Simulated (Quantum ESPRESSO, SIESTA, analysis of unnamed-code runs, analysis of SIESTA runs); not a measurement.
# CaF2 (Fm-3m):Al_Ca, a ladder of methods on one cell (SIESTA), part 2 of 3

Question: at which Fermi levels does Al_Ca in CaF2 (Fm-3m) change its charge, and how much of the answer depends on the k-points? The model is a cell of 81 host atoms with 1 Ca taken out and 1 Al put in.

SIESTA 5.4.2; SIESTA numerical-orbital DFT, PBEsol, DZP basis, PseudoDojo 0.4.1 potentials converted to PSML; charged supercells in a uniform background, point-charge correction with alignment at far sites.

So far. Step 2 (Band edges): The gap at this level is 6.52 eV.

## (3) Relaxing each charge state

Level of this step: SIESTA numerical-orbital DFT, PBEsol, DZP basis, PseudoDojo 0.4.1 potentials converted to PSML; relaxation of all atoms of a defect supercell (SIESTA).

Each state starts from the atoms near the defect displaced at random, so that no symmetry of the ideal site is imposed. An odd electron count needs spin polarisation, and the total moment is held fixed to keep the state apart from its neighbours in spin. Charge 0 is shown in full.

defect.fdf reads:

```
SystemName                      Ca26AlF54
SystemLabel                     defect
NumberOfSpecies                 3
NumberOfAtoms                   81
%block ChemicalSpeciesLabel
  1   20 Ca
  2    9 F
  3   13 Al
%endblock ChemicalSpeciesLabel
LatticeConstant                 1.0 Ang
%block LatticeVectors
     0.000474000     8.266131000     8.266131000
     8.266131000     0.000474000     8.266131000
     8.266131000     8.266131000     0.000474000
%endblock LatticeVectors
AtomicCoordinatesFormat         Fractional
%block AtomicCoordinatesAndAtomicSpecies
     0.000000000     0.000000000     0.000000000  1
     0.250000423     0.250000423     0.250000423  2
     0.083332910     0.083332910     0.083332910  2
     0.000000000     0.000000000     0.333333333  1
     0.250000423     0.250000423     0.583333757  2
     0.083332910     0.083332910     0.416666243  2
     0.000464380     0.003159476     0.661706135  1
     0.250000423     0.250000423     0.916667090  2
     0.083332910     0.083332910     0.749999577  2
     0.000000000     0.333333333     0.000000000  1
     0.250000423     0.583333757     0.250000423  2
     0.083332910     0.416666243     0.083332910  2
     0.000000000     0.333333333     0.333333333  1
     0.246820473     0.585877868     0.580505056  2
     0.083332910     0.416666243     0.416666243  2
     0.000000000     0.333333333     0.666666667  1
     0.245148207     0.585146298     0.916583717  2
     0.083332910     0.416666243     0.749999577  2
     0.000634260     0.662720288     0.004406550  1
     0.250000423     0.916667090     0.250000423  2
     0.083332910     0.749999577     0.083332910  2
     0.000000000     0.666666667     0.333333333  1
     0.254590894     0.917416698     0.580072798  2
     0.083332910     0.749999577     0.416666243  2
    -0.002275945     0.669867648     0.662984201  1
     0.250000423     0.916667090     0.916667090  2
     0.088171481     0.746493565     0.749327164  2
     0.333333333     0.000000000     0.000000000  1
     0.583333757     0.250000423     0.250000423  2
     0.416666243     0.083332910     0.083332910  2
     0.328186733     0.001849298     0.335772003  1
     0.583333757     0.250000423     0.583333757  2
     0.416666243     0.083332910     0.416666243  2
     0.335356429     0.001969825     0.661457205  1
     0.583333757     0.250000423     0.916667090  2
     0.416666243     0.083332910     0.749999577  2
     0.337010752     0.328632886     0.000986392  1
     0.583333757     0.583333757     0.250000423  2
     0.416666243     0.416666243     0.083332910  2
     0.333333333     0.333333333     0.333333333  1
     0.579718053     0.581054471     0.585593867  2
     0.416666243     0.416666243     0.416666243  2
     0.330727853     0.337100646     0.668818268  1
     0.583333757     0.583333757     0.916667090  2
     0.421342485     0.412975226     0.748952101  2
     0.329095043     0.665708284     0.004048735  1
     0.583333757     0.916667090     0.250000423  2
     0.416666243     0.749999577     0.083332910  2
     0.338033127     0.665539764     0.333397313  1
     0.583333757     0.916667090     0.583333757  2
     0.415012584     0.751075978     0.420987791  2
     0.337569689     0.668137310     0.663500099  3
     0.583333757     0.916667090     0.916667090  2
     0.421262131     0.746422270     0.750527907  2
     0.666666667     0.000000000     0.000000000  1
     0.916667090     0.250000423     0.250000423  2
     0.749999577     0.083332910     0.083332910  2
     0.666666667     0.000000000     0.333333333  1
     0.916667090     0.250000423     0.583333757  2
     0.749999577     0.083332910     0.416666243  2
     0.666666667     0.000000000     0.666666667  1
     0.916667090     0.250000423     0.916667090  2
     0.749999577     0.083332910     0.749999577  2
     0.666666667     0.333333333     0.000000000  1
     0.916667090     0.583333757     0.250000423  2
     0.749999577     0.416666243     0.083332910  2
     0.666666667     0.333333333     0.333333333  1
     0.916667090     0.583333757     0.583333757  2
     0.749999577     0.416666243     0.416666243  2
     0.665554419     0.329465754     0.667157493  1
     0.916667090     0.583333757     0.916667090  2
     0.749999577     0.416666243     0.749999577  2
     0.666666667     0.666666667     0.000000000  1
     0.916667090     0.916667090     0.250000423  2
     0.749999577     0.749999577     0.083332910  2
     0.671424593     0.666933226     0.331614114  1
     0.916667090     0.916667090     0.583333757  2
     0.749999577     0.749999577     0.416666243  2
     0.669012193     0.665572204     0.669855940  1
     0.916667090     0.916667090     0.916667090  2
     0.749999577     0.749999577     0.749999577  2
%endblock AtomicCoordinatesAndAtomicSpecies
%block kgrid.MonkhorstPack
    1   0   0  0.25
    0   1   0  0.25
    0   0   1  0.25
%endblock kgrid.MonkhorstPack
XC.Functional                   GGA
XC.Authors                      PBEsol
PAO.BasisSize                   DZP
PAO.EnergyShift                 0.005 Ry
Mesh.Cutoff                     300 Ry
Spin                            polarized
%block DM.InitSpin
    17   0.200
    23   0.200
    27   0.200
    51   0.200
    52   0.200
%endblock DM.InitSpin
Spin.Fix                        true
Spin.Total                      1.0
OccupationFunction              FD
ElectronicTemperature           0.01 eV
MaxSCFIterations                150
SCF.MustConverge                true
SCF.Mixer.Method                Pulay
SCF.Mixer.Weight                0.1
SCF.Mixer.History               10
SCF.DM.Tolerance                3.0e-4
SCF.H.Tolerance                 3.0e-3 eV
WriteForces                     true
Charge.Mulliken                 end
SaveRho                         true
SaveElectrostaticPotential      true
Charge.Hirshfeld                end
Charge.Voronoi                  end
MD.TypeOfRun                    Broyden
MD.Steps                        90
MD.MaxForceTol                  0.04 eV/Ang
MD.MaxDispl                     0.15 Ang
WriteCoorStep                   true
AtomCoorFormatOut               Fractional
```

Command:

```bash
> OMP_NUM_THREADS=1 siesta defect.fdf > defect.out
```

What it wrote:

```text
Version         : 5.4.2

                           ***********************
                           *  WELCOME TO SIESTA  *
                           ***********************

[...]
reinit: Reading from file defect.fdf

reinit: -----------------------------------------------------------------------
reinit: System Name: Ca26AlF54
reinit: -----------------------------------------------------------------------
reinit: System Label: defect
reinit: -----------------------------------------------------------------------

[...]
initatom: Reading input for the pseudopotentials and atomic orbitals ----------
Species number:   1 Atomic number:   20 Label: Ca
Species number:   2 Atomic number:    9 Label: F
Species number:   3 Atomic number:   13 Label: Al

[... pseudopotential checks and orbital generation ...]

prinput: Basis input

PAO.BasisType split

%block ChemicalSpeciesLabel
    1   20 Ca                      # Species index, atomic number, species label
    2    9 F                       # Species index, atomic number, species label
    3   13 Al                      # Species index, atomic number, species label
%endblock ChemicalSpeciesLabel

%block PAO.Basis                 # Define Basis set
# WARNING: This information might be incomplete!
Ca                    4                    # Species label, number of l-shells
 n=3   0   1                         # n, l, Nzeta
   3.400
   1.000
 n=4   0   2                         # n, l, Nzeta
   9.113      6.702
   1.000      1.000
 n=3   1   1                         # n, l, Nzeta
   3.897
   1.000
 n=4   1   1                         # n, l, Nzeta
   9.113
   1.000
F                     2                    # Species label, number of l-shells
 n=2   0   2                         # n, l, Nzeta
   3.462      2.100
   1.000      1.000
 n=2   1   2 P   1                   # n, l, Nzeta, Polarization, NzetaPol
   4.300      2.583
   1.000      1.000
Al                    2                    # Species label, number of l-shells
 n=3   0   2                         # n, l, Nzeta
   6.641      4.635
   1.000      1.000
 n=3   1   2 P   1                   # n, l, Nzeta, Polarization, NzetaPol
   8.738      6.223
   1.000      1.000
%endblock PAO.Basis

prinput: ----------------------------------------------------------------------

coor:   Atomic-coordinates input format  =     Fractional

[...]
siesta: System type = bulk

initatomlists: Number of atoms, orbitals, and projectors:     81   949  1188

[... echo of the settings ...]

siesta: k-grid: Number of k-points = 1
siesta: k-points from Monkhorst-Pack grid
siesta: k-cutoff (effective) =     5.845 Ang
siesta: k-point supercell and displacements
siesta: k-grid:     1     0     0      0.250
siesta: k-grid:     0     1     0      0.250
siesta: k-grid:     0     0     1      0.250

diag: Algorithm                                     = D&C
diag: Absolute tolerance                            =  0.100E-15
diag: Orthogonalization factor                      =  0.100E-05

superc: Internal auxiliary supercell:     3 x     3 x     3  =      27
superc: Number of atoms, orbitals, and projectors:   2187  25623  32076

                     ====================================
                        Begin Broyden opt. move =      0
                     ====================================

[...]
superc: Internal auxiliary supercell:     3 x     3 x     3  =      27
superc: Number of atoms, orbitals, and projectors:   2187  25623  32076

outcell: Unit cell vectors (Ang):
        0.000474    8.266131    8.266131
        8.266131    0.000474    8.266131
        8.266131    8.266131    0.000474

outcell: Cell vector modules (Ang)   :   11.690075   11.690075   11.690075
outcell: Cell angles (23,13,12) (deg):     59.9962     59.9962     59.9962
outcell: Cell volume (Ang**3)        :   1129.5345
[...]
Initializing Density Matrix...

[...]
DM filled with atomic data (user-defined):

InitMesh: MESH = 100 x 100 x 100 = 1000000
InitMesh: Mesh cutoff (required, used) =   300.000   303.343 Ry

[...]
iscf     Eharris(eV)        E_KS(eV)     FreeEng(eV)     dDmax     Ef_up Ef_dn(eV) dHmax(eV)
   scf:    1   -63525.385490   -63596.032435   -63596.032435  0.826100 -4.676871-11.182883  6.165007
[...]
scf:    2   -63620.756528   -63608.893602   -63608.893602  0.057457 -4.727209 -9.070760  4.733102
[...]
scf:    3   -63632.564255   -63626.986341   -63626.986341  0.186841 -4.345330 -8.715353  0.612855
[...]
scf:    4   -63626.989393   -63627.139113   -63627.139113  0.040794 -4.478043 -8.851358  0.512555
[...]
scf:    5   -63627.376001   -63627.272292   -63627.272292  0.018200 -4.716497 -9.097491  0.394093
[...]
scf:    6   -63627.307525   -63627.300003   -63627.300003  0.008824 -4.723910 -9.106097  0.066065
[...]
scf:    7   -63627.289920   -63627.295880   -63627.295880  0.002544 -4.703041 -9.084942  0.096506
[...]
scf:    8   -63627.301290   -63627.300790   -63627.300790  0.005638 -4.687232 -9.069227  0.034519
[...]
scf:    9   -63627.301151   -63627.300991   -63627.300991  0.000453 -4.688066 -9.070136  0.013944
[...]
scf:   10   -63627.301057   -63627.301026   -63627.301026  0.000125 -4.687471 -9.069538  0.009997
[...]
scf:    5   -63627.619093   -63627.619091   -63627.619091  0.000037 -4.453524 -9.484238  0.005063
[...]
scf:    6   -63627.619096   -63627.619094   -63627.619094  0.000126 -4.453788 -9.484516  0.001309
     spin moment: {S} , |S| = {        0.0        0.0    1.00000 }     1.00000

SCF Convergence by DM+H criterion
[...]
SCF cycle converged after 6 iterations

[...]
siesta: E_KS(eV) =           -63627.6191

siesta: Atomic forces (eV/Ang):
     1    0.007284    0.004818   -0.000758
     2   -0.000870    0.001353    0.004629
     3    0.002231    0.007824    0.002170
     4    0.002126    0.012412   -0.001761
     5   -0.006487   -0.000722   -0.005136
     6    0.006585    0.010078    0.000747
     7    0.001592   -0.007079   -0.005890
     8   -0.003776    0.007426    0.002640
     9   -0.009490    0.000571    0.000756
    10    0.003944    0.003222    0.006722
[...]
77   -0.003295   -0.003615    0.002499
    78    0.000076   -0.005760   -0.005336
    79   -0.004398   -0.000257    0.012249
    80    0.007035    0.002492    0.002423
    81   -0.008835    0.005936    0.005276
   Tot   -0.057993   -0.005253    0.004809
   Max    0.039267
   Res    0.007337    sqrt( Sum f_i^2 / 3N )
   Max    0.039267    constrained

Stress tensor Voigt[x,y,z,yz,xz,xy] (kbar):        7.07        7.01        7.02       -0.01       -0.37       -0.14
[...]
outcoor: Relaxed atomic coordinates (fractional):
    0.00048354   -0.00055392   -0.00062628   1       1  Ca
    0.25016179    0.24988256    0.24991479   2       2  F
    0.08353427    0.08304494    0.08314912   2       3  F
    0.00028232   -0.00015633    0.33342368   1       4  Ca
    0.25018059    0.25019384    0.58343706   2       5  F
    0.08422771    0.08289605    0.41691614   2       6  F
    0.00224375   -0.00187251    0.66630066   1       7  Ca
    0.25037575    0.25015765    0.91626017   2       8  F
    0.08413478    0.08307028    0.74896959   2       9  F
    0.00024720    0.33378308   -0.00045344   1      10  Ca
    0.25006018    0.58361727    0.25006449   2      11  F
    0.08368865    0.41701787    0.08315673   2      12  F
    0.00011652    0.33341400    0.33342994   1      13  Ca
    0.25255874    0.58514695    0.58462306   2      14  F
    0.08339799    0.41663164    0.41671355   2      15  F
    0.00006003    0.33345319    0.66640778   1      16  Ca
[...]
0.00254090    0.66629739   -0.00217305   1      19  Ca
[...]
0.00007543    0.66644885    0.33346454   1      22  Ca
[...]
0.00208159    0.66673643    0.66630087   1      25  Ca
[...]
0.33348798   -0.00009708   -0.00009055   1      28  Ca
[...]
0.33611240    0.66825959    0.66428026   3      52  Al
[...]
0.66629438    0.33381396    0.33371143   1      67  Ca
[...]
0.66504683    0.33407309    0.66709119   1      70  Ca
[...]
0.66672010    0.66692174    0.00012755   1      73  Ca
[...]
0.75047107    0.74957288    0.08375696   2      75  F
    0.66559183    0.66645007    0.33499735   1      76  Ca
    0.91711999    0.91607441    0.58409768   2      77  F
    0.74949548    0.74865029    0.41783355   2      78  F
    0.66549994    0.66632748    0.66721290   1      79  Ca
    0.91749698    0.91565624    0.91561989   2      80  F
    0.75000889    0.74985736    0.75007422   2      81  F

[...]
siesta: Final energy (eV):
siesta:  Band Struct. =  -13510.824637
siesta:       Kinetic =   33212.235287
siesta:       Hartree =   16595.668801
[...]
siesta:         Exch. =  -12302.705891
siesta:         Corr. =    -900.239625
[...]
siesta:   Exch.-corr. =  -13202.945515
siesta:  Ion-electron =  -65874.549588
siesta:       Ion-ion =  -34358.028079
[...]
siesta:         Total =  -63627.619094
siesta:      Fermi_up =      -4.453788
siesta:      Fermi_dn =      -9.484516

siesta: Stress tensor (static) (eV/Ang**3):
siesta:     0.004410   -0.000090   -0.000234
siesta:    -0.000090    0.004374   -0.000004
siesta:    -0.000234   -0.000004    0.004383

siesta: Cell volume =       1129.534472 Ang**3

siesta: Pressure (static):
siesta:                Solid            Molecule  Units
siesta:          -0.00004780         -0.00004542  Ry/Bohr**3
siesta:          -0.00438922         -0.00417072  eV/Ang**3
siesta:          -7.03230791         -6.68223248  kBar

[...]
mulliken: Qtot =      321.000

[...]
mulliken: Qtot =      320.000

Mulliken Atomic Populations:
Atom #   charge [q] valence [e]      Sz [e]  Species
     1     1.287520    8.712480   -0.003032  Ca
     2    -0.645163    7.645163   -0.000085  F
     3    -0.645898    7.645898    0.000035  F
     4     1.287649    8.712351   -0.002950  Ca
     5    -0.643682    7.643682    0.000090  F
     6    -0.646579    7.646579    0.000240  F
     7     1.313248    8.686752    0.010209  Ca
     8    -0.645656    7.645656    0.000279  F
     9    -0.645511    7.645511    0.000279  F
    10     1.287559    8.712441   -0.002792  Ca
    11    -0.644113    7.644113    0.000091  F
    12    -0.646559    7.646559    0.000244  F
    13     1.288226    8.711774    0.004610  Ca
    14    -0.559572    7.559572    0.015644  F
    15    -0.647699    7.647699   -0.000002  F
    16     1.293515    8.706485    0.004135  Ca
[...]
19     1.310713    8.689287    0.011003  Ca
[...]
22     1.293635    8.706365    0.004343  Ca
[...]
25     1.302282    8.697718    0.010973  Ca
[...]
28     1.293382    8.706618    0.004146  Ca
[...]
52     0.352900    2.647100    0.723554  Al
[...]
67     1.288211    8.711789   -0.003067  Ca
[...]
70     1.314007    8.685993    0.010136  Ca
[...]
73     1.293624    8.706376    0.004020  Ca
[...]
75    -0.644868    7.644868   -0.000083  F
    76     1.314548    8.685452    0.011034  Ca
    77    -0.645468    7.645468    0.000295  F
    78    -0.645434    7.645434    0.000297  F
    79     1.305320    8.694680    0.011154  Ca
    80    -0.646416    7.646416    0.000255  F
    81    -0.643307    7.643307    0.000092  F
 Total    -0.000000                1.000000

[...]
Job completed
```

The steps and moves of this run count from the displaced start.

The steps of the relaxation:

| step | energy less that of the first step (eV) | largest force (eV/Å) |
| --- | --- | --- |
| 0 | 0.0000 | 0.7038 |
| 1 | -0.0987 | 0.5045 |
| 2 | -0.2579 | 0.2980 |
| 3 | -0.3026 | 0.1572 |
| 4 | -0.3102 | 0.1251 |
| 5 | -0.3229 | 0.0808 |
| 6 | -0.3244 | 0.0867 |
| 7 | -0.3263 | 0.0953 |
| 8 | -0.3264 | 0.0950 |
| 9 | -0.3265 | 0.0964 |
| 10 | -0.3233 | 0.0724 |
| 11 | -0.3216 | 0.0629 |
| 12 | -0.3180 | 0.0433 |

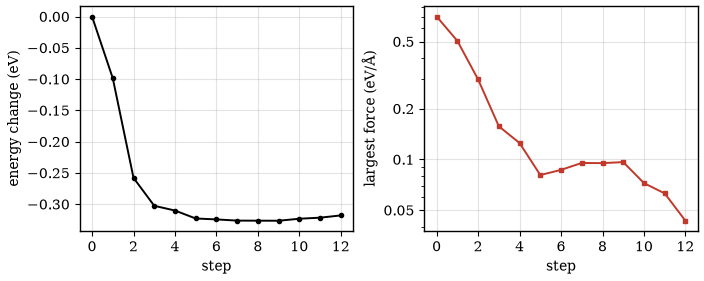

Energy and largest force along the relaxation.

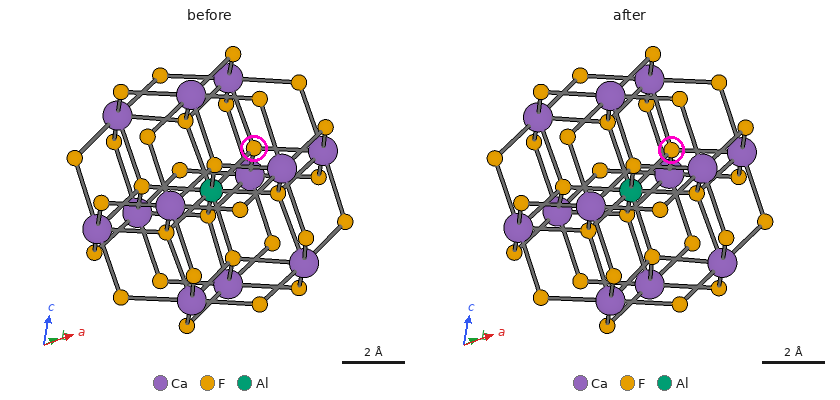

Before and after: the atoms that start within 5 Å of the centre. F54, which moves most, is ringed if it is among them.

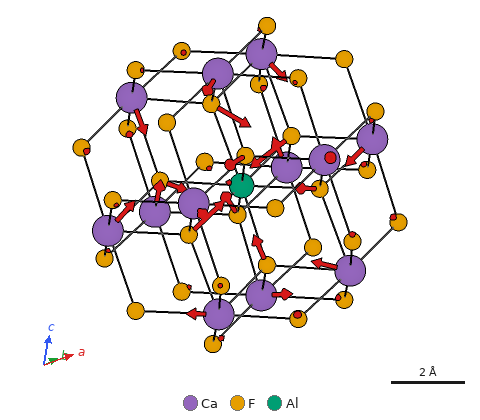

Displacements in the relaxation near the centre, exaggerated; the longest in the cell stands for 0.10 Å.

The atoms that moved most (Å):

| atom | dx | dy | dz | length |
| --- | --- | --- | --- | --- |
| F54 | -0.022 | -0.085 | -0.051 | 0.102 |
| F14 | 0.028 | 0.081 | 0.041 | 0.096 |
| F45 | 0.067 | -0.062 | 0.025 | 0.095 |
| F17 | -0.055 | 0.010 | 0.065 | 0.086 |
| F23 | -0.022 | 0.039 | -0.072 | 0.085 |
| F41 | 0.057 | -0.040 | -0.007 | 0.070 |
| Ca19 | -0.025 | -0.039 | 0.045 | 0.065 |
| Ca25 | 0.001 | 0.063 | 0.010 | 0.064 |

Neighbours of Al52 at the end:

| atom | distance (Å) |
| --- | --- |
| F51 | 2.263 |
| F41 | 2.265 |
| F54 | 2.291 |
| F23 | 2.301 |
| F27 | 2.323 |
| F17 | 2.345 |
| F45 | 2.347 |
| F14 | 2.351 |

Energies on the run's own zero. States near gap, by row:

| spin | k | band | energy (eV) | filled by count |
| --- | --- | --- | --- | --- |
| up | 0 | 317 | -9.802 | 1 |
| up | 0 | 318 | -9.778 | 1 |
| up | 0 | 319 | -9.77 | 1 |
| up | 0 | 320 | -9.767 | 1 |
| up | 0 | 321 | -4.737 | 1 |
| up | 0 | 322 | -2.749 | 0 |
| up | 0 | 323 | -1.659 | 0 |
| up | 0 | 324 | -1.209 | 0 |
| up | 0 | 325 | -1.201 | 0 |
| down | 0 | 316 | -9.794 | 1 |
| down | 0 | 317 | -9.793 | 1 |
| down | 0 | 318 | -9.767 | 1 |
| down | 0 | 319 | -9.757 | 1 |
| down | 0 | 320 | -9.755 | 1 |
| down | 0 | 321 | -3.979 | 0 |
| down | 0 | 322 | -2.635 | 0 |
| down | 0 | 323 | -1.609 | 0 |
| down | 0 | 324 | -1.081 | 0 |

The states that were run, at one point at (¼, ¼, ¼), on 1 MPI rank of Arm Neoverse V2, shared host:

| charge | moment (μB) | outcome | structures computed | largest displacement of a host atom from its site (Å) | lowest empty less highest filled level (eV) |
| --- | --- | --- | --- | --- | --- |
| +1 | 0 | converged | 11 | 0.33 | 6.38 |
| 0 | 1 | converged | 13 | 0.10 | 0.76 |

Against the host's sites the lattice moves most at charge +1 (0.33 Å); the smallest move among the states is 0.10 Å.

## (4) Corrections and levels

A charged cell interacts with its images and the background. The point-charge term, screened by the static dielectric constant, takes that out, and the potential far from the defect is aligned with the host's.

By state, in eV; the first energy still holds the atoms taken out or put in:

| charge | moment (μB) | energy over the host, electrons at the valence top | point-charge term | potential shift at far sites | its spread | correction |
| --- | --- | --- | --- | --- | --- | --- |
| 0 | 1 | 992.627 | 0.000 | - | - | 0.000 |
| +1 | 0 | 986.737 | 0.247 | 0.091 | 0.052 | 0.337 |

Potentials at atomic sites for charge +1, some of the atoms; distances and the model charge refer to the site on which the defect was built:

| atom | distance from that site (Å) | potential less the host's (eV) | point-charge model (eV) |
| --- | --- | --- | --- |
| F27 | 2.059 | -0.225 | -0.385 |
| Ca19 | 3.873 | -0.021 | -0.017 |
| Ca46 | 3.882 | 0.004 | -0.016 |
| F47 | 4.519 | -0.001 | 0.034 |
| F12 | 4.528 | 0.009 | 0.034 |
| F18 | 4.532 | 0.025 | 0.034 |
| Ca4 | 5.496 | 0.047 | 0.083 |
| F68 | 6.002 | 0.203 | 0.069 |
| Ca28 | 6.748 | 0.147 | 0.083 |
| F66 | 7.150 | 0.141 | 0.102 |

Over the charge states the far sites scatter by a standard deviation of up to 0.05 eV about the model once its mean shift is taken off, which is the uncertainty of the alignment.

So at this level: (+1/0) at 5.55 eV (5.89 without the correction), in a gap of 6.52 eV.

(Continued in part 3 of 3.)

[Logs are printed without paths, hosts, clocks, repeated set-up lines and the standing remarks that a program may print on its own settings, such as how far it seeks lower states.]

[Hosts, paths, dates, database ids (printed as entryN), source tags and the programs' standing remarks are cut or masked in the printed files.]

[For some hosts the program warned that the k-mesh of the response run may be too coarse for force constants and the static dielectric constant; such warnings are not shown here.]

[Charge tables in the logs are Mulliken or Hirshfeld populations, whose sizes and signs can differ; where basis functions stand at a vacancy, SIESTA counts their charge against the missing atom's valence.]

[In relaxation paths of CP2K, step 0 can be the structure after the first move, since the trajectory file begins there, and the last row can be the final structure solved once more.]

[This study's Quantum ESPRESSO runs used version 7.5.]
